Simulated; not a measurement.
Run report: W$_{8}$C$_{8}$N, geometry relaxation (part 1 of 3)

The run: geometry relaxation of W$_{8}$C$_{8}$N (slab, 17 atoms in the cell). Method and program: DFT PBE, scalar-relativistic, plane waves, PAW, no spin polarisation.

The structure derives from an entry of the Crystallography Open Database. The input holds or restrains some coordinates. It belongs to a series of runs on one base structure; here: end point A relaxed.

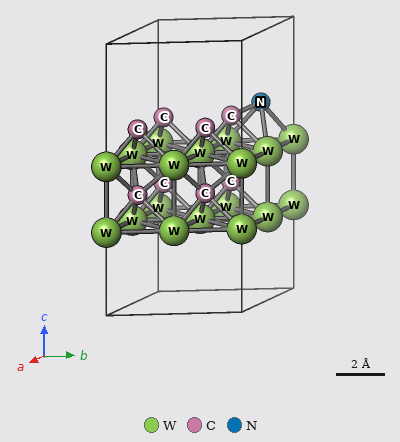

The structure as given in the input (ball-and-stick view of the cell of the calculation, with the vacuum cut short, seen slightly off an axis). An atom can appear more than once, as a periodic image.

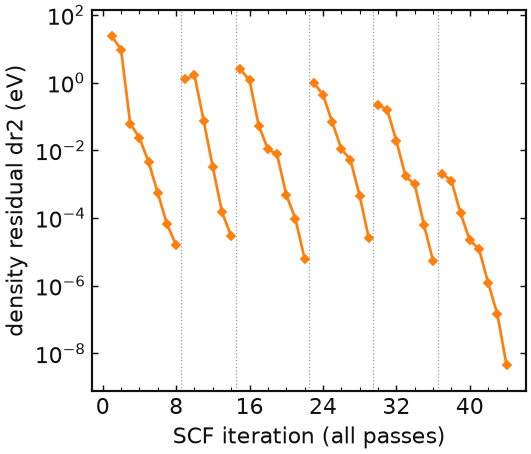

Convergence of the self-consistent field: density residual dr2 against the SCF iteration. The dotted lines part the SCF passes of the relaxation: geometry steps, rejected trials and re-solves on a re-selected basis. The 6 passes take 6 to 8 iterations each, 44 in all.

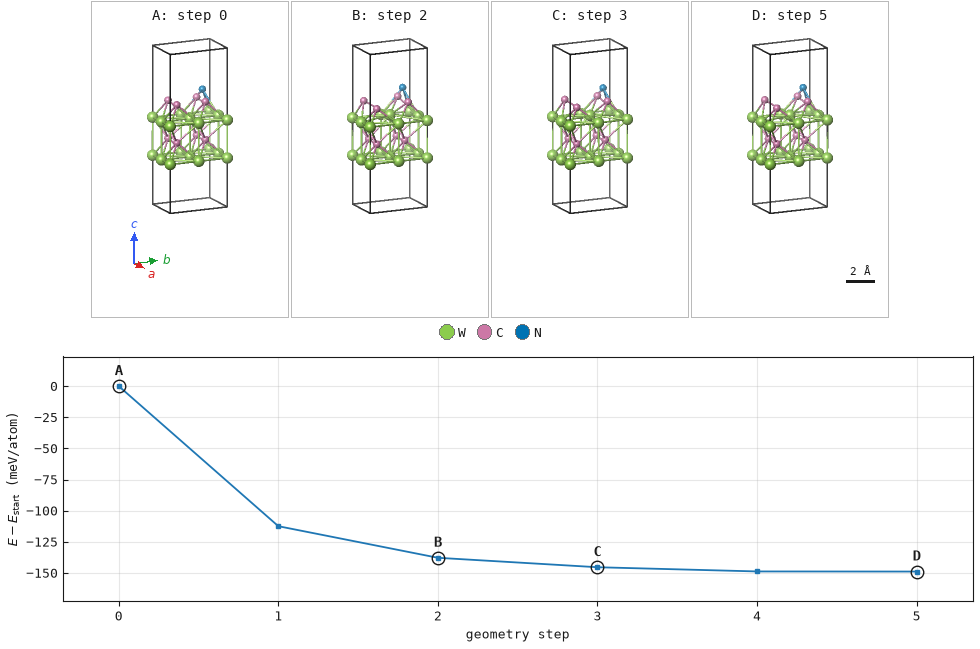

Frames of the restrained relaxation (ball-and-stick view of the cell of the calculation, with the vacuum cut short (origin shifted), seen slightly off an axis) above the curves, on which the letters mark them (the first geometry is step 0 here and step 1 in the log).

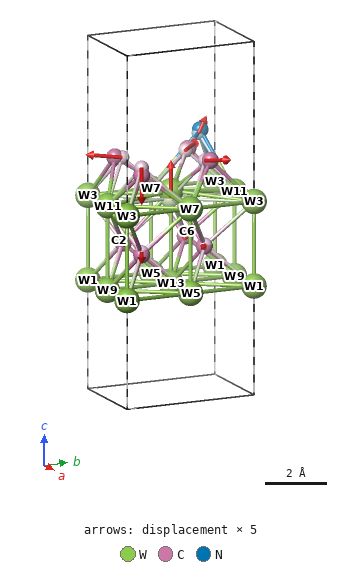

Start (faint) and end (solid) with the displacements as red arrows, magnified 5 times (ball-and-stick view of the cell of the calculation, with the vacuum cut short (origin shifted), seen slightly off an axis). The largest moves, 0.26 Å, are those of C8, W15 and C16. Largest moves by element: W 0.26 Å, C 0.25 Å, N 0.13 Å. The cell doesn't change. Among the contacts that change: C4–N17 1.751 → 1.477 Å, W13–W15 2.804 → 3.059 Å, C16–N17 1.687 → 1.476 Å, C14–W15 2.166 → 2.336 Å. Among the angles that change: W15–C4–N17 152.2° → 166.7°, W15–C8–N17 153.0° → 166.7°, W11–C4–N17 76.1° → 87.6°. Over 5 geometry steps the energy falls by 149 meV per atom. The largest force component left free by the constraints goes from 3.4 to 0.02 eV/Å. (Atoms are counted from 1 in the order of the input.)

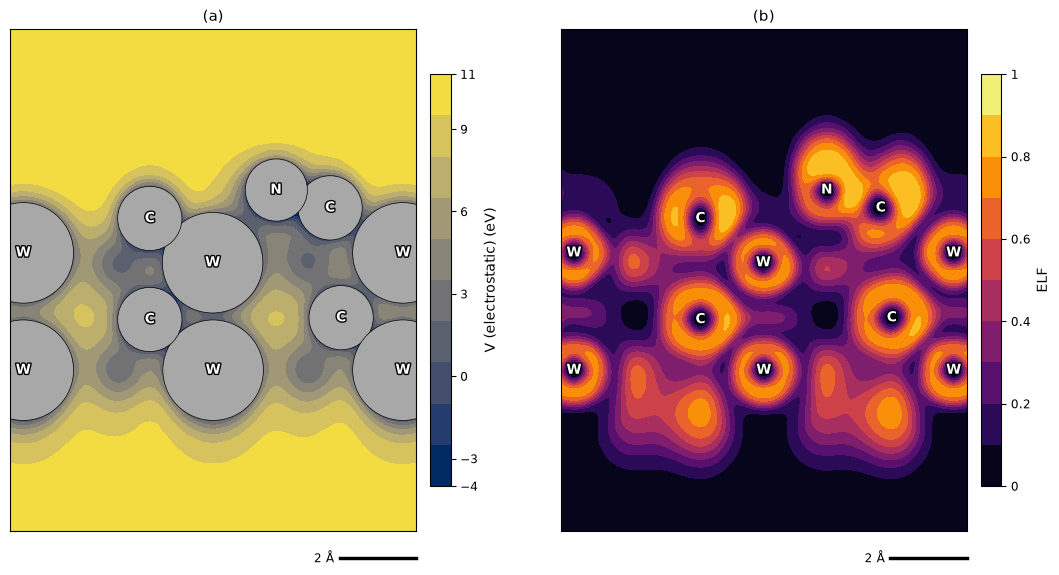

(a) electrostatic potential (local pseudopotential plus Hartree) felt by an electron; (b) electron localisation function on the (110) plane of the calculation cell, a cut from vacuum to vacuum. Grey discs, where drawn, cover atomic cores. Atoms in the plane: W, C and N. W–C (2.00 Å): the ELF is about 0.40 at the midpoint. W–N (2.52 Å): the ELF is about 0.15 at the midpoint (a polar contact without a shared pair, in a metal). W–W (2.80 Å): the ELF is about 0.35 at the midpoint; no shared electron pair. W–C (2.11 Å): the ELF is about 0.30 at the midpoint. The strong features right at W lie inside the PAW spheres (semicore, d or f shells) and say nothing about bonding. The plotted fields are those of the smooth pseudo-waves, so they aren't physical inside the PAW spheres.

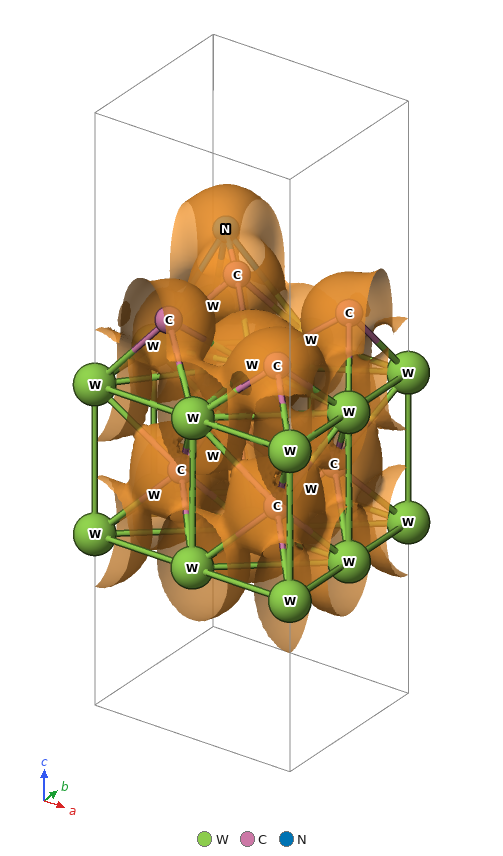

Isosurface of the valence electron density at 0.6 e/Å³ (orange), seen slightly off an axis. Sticks mark near contacts. At this value the density is joined into sheets; it holds about 75 % of the electrons treated as valence (semicore included). It is pinched off along the W–N (2.52 Å) and W–W (2.80 Å) contacts. On the grid the lowest density along these lines, outside the cores, is 1.7 e/Å³ (C–N, 1.48 Å), 0.99 e/Å³ (W–C, 2.00 Å), 0.4 e/Å³ (W–N, 2.52 Å) and 0.39 e/Å³ (W–W, 2.80 Å).

The input and output of the run follow.

Input file
```yaml
crystal:
  lattice:
    - [5.71678, 0.0, 0.0]
    - [-2.85839, 4.950877, 0.0]
    - [0.0, 0.0, 15.206435]
  atoms:
    - { symbol: W, position: [0.0, 0.0, 0.0657616] }
    - { symbol: C, position: [0.3333333, 0.1666667, 0.157969] }
    - { symbol: W, position: [0.0, 0.0, 0.2501763] }
    - { symbol: C, position: [0.3333333, 0.1666667, 0.3423837] }
    - { symbol: W, position: [0.0, 0.5, 0.0657616] }
    - { symbol: C, position: [0.3333333, 0.6666667, 0.157969] }
    - { symbol: W, position: [0.0, 0.5, 0.2501763] }
    - { symbol: C, position: [0.3333333, 0.6666667, 0.3423837] }
    - { symbol: W, position: [0.5, 0.0, 0.0657616] }
    - { symbol: C, position: [0.8333333, 0.1666667, 0.157969] }
    - { symbol: W, position: [0.5, 0.0, 0.2501763] }
    - { symbol: C, position: [0.8333333, 0.1666667, 0.3423837] }
    - { symbol: W, position: [0.5, 0.5, 0.0657616] }
    - { symbol: C, position: [0.8333333, 0.6666667, 0.157969] }
    - { symbol: W, position: [0.5, 0.5, 0.2501763] }
    - { symbol: C, position: [0.8333333, 0.6666667, 0.3423837] }
    - { symbol: "N", position: [0.1650257, 0.8214953, 0.3673731] }
basis:
  ecutwfc: 420.0
kpoints:
  mp_grid: { grid: [5, 5, 1] }
hamiltonian:
  xc: pbe
scf:
  occupations: { method: gaussian, width: 0.15 }
  lower_state_search: "off"
relax:
  f_tol: 0.03
  max_steps: 60
  adjacent_minimum: "off"
  constraints: [{ sites: [0, 4, 8, 12] }]
output:
  write_density: true
  write_potential: true
  elf: true
  volumetric_format: npy
```

Command:
```bash
dft run input.yaml --threads 4 --pin off --max-ram 10240MiB --backend cpu --events-out ev --progress --plain --runs-dir out
```

Output
```
Engine: dft, x86_64-unknown-linux-gnu
Pseudopotentials: kind: paw
Pseudopotential: W, paw, valence charge 14, recommended cutoff 420 eV (normal), W.paw
Pseudopotential: C, paw, valence charge 4, recommended cutoff 420 eV (normal), C.paw
Pseudopotential: N, paw, valence charge 5, recommended cutoff 420 eV (normal), N.paw
Functional definition: PBE
  parameter kappa = 0.804
  parameter beta = 0.06672455060314922
  exchange = pbe_x(kappa = kappa, mu = beta*pi^2/3)
  correlation = pbe_c(beta = beta)
Crystal: 17 atoms, lattice volume = 430.389 Å³
Basis set: ecut = 420 eV, 8475 PW (Γ), exchange–correlation on 80×80×216 points (8 copies of the dense FFT grid, shifted against one another)
Bands: 92, of which v1, the nominal top of the filled ones, is band 75 counted from 1 (74 counted from 0)
Symmetry: 1 space group operations
Space group: P1 (ITA 1), of the structure as read, at distance tolerance 7.6e-5 Å
k-points: 13 of 25 (time reversal used)
Non-local potential: W, projectors of the file, l = 0: 3, l = 1: 2, l = 2: 2, l = 3: 1
Non-local potential: C, projectors of the file, l = 0: 2, l = 1: 2, l = 2: 1
Non-local potential: N, projectors of the file, l = 0: 2, l = 1: 2, l = 2: 1
PAW form: soft (Blöchl's): semilocal exchange-correlation on the pseudo side does not see the compensation charge
PAW one-centre angular grid: W, 590 points (default); XC on 64 Gauss nodes
PAW one-centre angular grid: C, 110 points (default); XC on 64 Gauss nodes
PAW one-centre angular grid: N, 110 points (default); XC on 64 Gauss nodes
Initial density: superposition of atomic densities (neutral atoms: chi_scale 0, normalization atom), corrected by the library's trained network
Initial wavefunctions: pseudopotential atomic-orbital guess
Functional: x = pbe(κ = 0.804, μ = 0.2195149727645171), c = pbe(β = 0.06672455060314922)
SCF iter   1: F=—  HF=-85452.807760 eV  |F-HF|=—  |Δ(HF+E_count)|=         —  Δρ=1.97e-2  dr2=2.37e1  ethr=1.77e-3  ⟨swp⟩=7.8  Hψ=6161  notcnv=0
preconditioner: auto → LDOS  [metal: Δε(μ)=0.123 eV  Ē_g=7.469 eV  σ=0.150 eV  W_gap=0.42  n_scr=82 (ndim 8)  ℏωp=16.5 eV  f_vac=0.491  D(μ)=6.71/eV (n_scr^D=38)  β→1.0]
SCF iter   2: F=—  HF=-85452.350976 eV  |F-HF|=—  |Δ(HF+E_count)|=   4.57e-1  Δρ=1.34e-2  dr2=9.46e0  ethr=1.77e-3  ⟨swp⟩=3.0  Hψ=1906  notcnv=0  defer=124
SCF iter   3: F=—  HF=-85451.917631 eV  |F-HF|=—  |Δ(HF+E_count)|=   4.33e-1  Δρ=3.47e-3  dr2=6.17e-2  ethr=1.77e-3  ⟨swp⟩=2.4  Hψ=1537  notcnv=0  defer=124
SCF iter   4: F=—  HF=-85451.918021 eV  |F-HF|=—  |Δ(HF+E_count)|=   3.90e-4  Δρ=1.80e-3  dr2=2.36e-2  ethr=4.14e-5  ⟨swp⟩=2.5  Hψ=2003  notcnv=0  defer=95
SCF iter   5: F=—  HF=-85451.916235 eV  |F-HF|=—  |Δ(HF+E_count)|=   1.79e-3  Δρ=8.18e-4  dr2=4.57e-3  ethr=1.59e-5  ⟨swp⟩=2.8  Hψ=1645  notcnv=0  defer=95
SCF iter   6: F=—  HF=-85451.916373 eV  |F-HF|=—  |Δ(HF+E_count)|=   1.38e-4  Δρ=2.93e-4  dr2=5.47e-4  ethr=3.07e-6  ⟨swp⟩=2.2  Hψ=1610  notcnv=0  defer=95
SCF iter   7: F=—  HF=-85451.916340 eV  |F-HF|=—  |Δ(HF+E_count)|=   3.29e-5  Δρ=8.14e-5  dr2=6.74e-5  ethr=3.67e-7  ⟨swp⟩=2.0  Hψ=1634  notcnv=0  defer=95
SCF iter   8: F=-85451.916340 eV  HF=-85451.916351 eV  |F-HF|=1.05e-5  |Δ(HF+E_count)|=   1.10e-5  Δρ=4.24e-5  dr2=1.57e-5  ethr=1.51e-8  ⟨swp⟩=15.2  Hψ=13373  notcnv=0
SCF 1 converged in 8 iterations: F = -85451.916340 eV  dr2 = 1.57e-5
  greatest PAW one-centre occupation: 1.000 electrons in one spin orbital (limit 2), on the W atom at site 14 (counted from 0), in its partial waves of l = 0
relax step   1: F+E_penalty+E_count = -85451.91634025 eV  Δ(F+E_penalty+E_count) = +0.000e0 eV  max|allowed force component| = 3.407e0 eV/Å  Δτ_max = 0.0000 Å  (8 SCF iters, dr2 threshold 2.25e-5 eV, accepted)
Initial density: handed on by an earlier stage of this run
Initial wavefunctions: those handed on with the density
iter 1 solved again at ethr=8.27e-4 eV; its pass at ethr=3.10e-3 eV (dr2=1.23e0 eV) is discarded
SCF iter   1: F=—  HF=-85454.105351 eV  |F-HF|=—  |Δ(HF+E_count)|=         —  Δρ=1.60e-2  dr2=1.25e0  ethr=8.27e-4  ⟨swp⟩=2.2  Hψ=4412  notcnv=0  defer=97
preconditioner: auto → LDOS  [insulator: Δε(μ)=0.227 eV  Ē_g=7.532 eV  σ=0.150 eV  W_gap=0.66  n_scr=82 (ndim 8)  ℏωp=16.5 eV  f_vac=0.495  D(μ)=5.56/eV (n_scr^D=36)  ε∞_Penn≈5.8  β→1.0]
SCF iter   2: F=—  HF=-85454.123100 eV  |F-HF|=—  |Δ(HF+E_count)|=   1.77e-2  Δρ=1.31e-2  dr2=1.68e0  ethr=8.27e-4  ⟨swp⟩=3.5  Hψ=2507  notcnv=0  defer=97
SCF iter   3: F=—  HF=-85453.836366 eV  |F-HF|=—  |Δ(HF+E_count)|=   2.87e-1  Δρ=2.71e-3  dr2=7.54e-2  ethr=8.27e-4  ⟨swp⟩=2.0  Hψ=1976  notcnv=0  defer=105
SCF iter   4: F=—  HF=-85453.827957 eV  |F-HF|=—  |Δ(HF+E_count)|=   8.41e-3  Δρ=7.58e-4  dr2=3.16e-3  ethr=5.06e-5  ⟨swp⟩=2.5  Hψ=1691  notcnv=0  defer=105
SCF iter   5: F=—  HF=-85453.827727 eV  |F-HF|=—  |Δ(HF+E_count)|=   2.30e-4  Δρ=2.46e-4  dr2=1.50e-4  ethr=2.12e-6  ⟨swp⟩=3.1  Hψ=2087  notcnv=0  defer=103
SCF iter   6: F=-85453.827785 eV  HF=-85453.827798 eV  |F-HF|=1.24e-5  |Δ(HF+E_count)|=   7.11e-5  Δρ=6.77e-5  dr2=2.91e-5  ethr=6.71e-8  ⟨swp⟩=13.8  Hψ=13169  notcnv=0
SCF 2 converged in 6 iterations: F = -85453.827785 eV  dr2 = 2.91e-5
relax step   2: F+E_penalty+E_count = -85453.82778540 eV  Δ(F+E_penalty+E_count) = -1.911e0 eV  max|allowed force component| = 2.292e0 eV/Å  Δτ_max = 0.1950 Å  (6 SCF iters, dr2 threshold 1.00e-4 eV, accepted)
iter 1 solved again at ethr=1.67e-3 eV; its pass at ethr=3.10e-3 eV (dr2=2.48e0 eV) is discarded
```

Timing: the PBE relaxation behind this (17 atoms in its input) took 89 s on 4 threads of Intel Xeon Platinum 8488C (Sapphire Rapids), with a peak memory of 1.5 GiB. The host was shared with other jobs. The program was a development build.
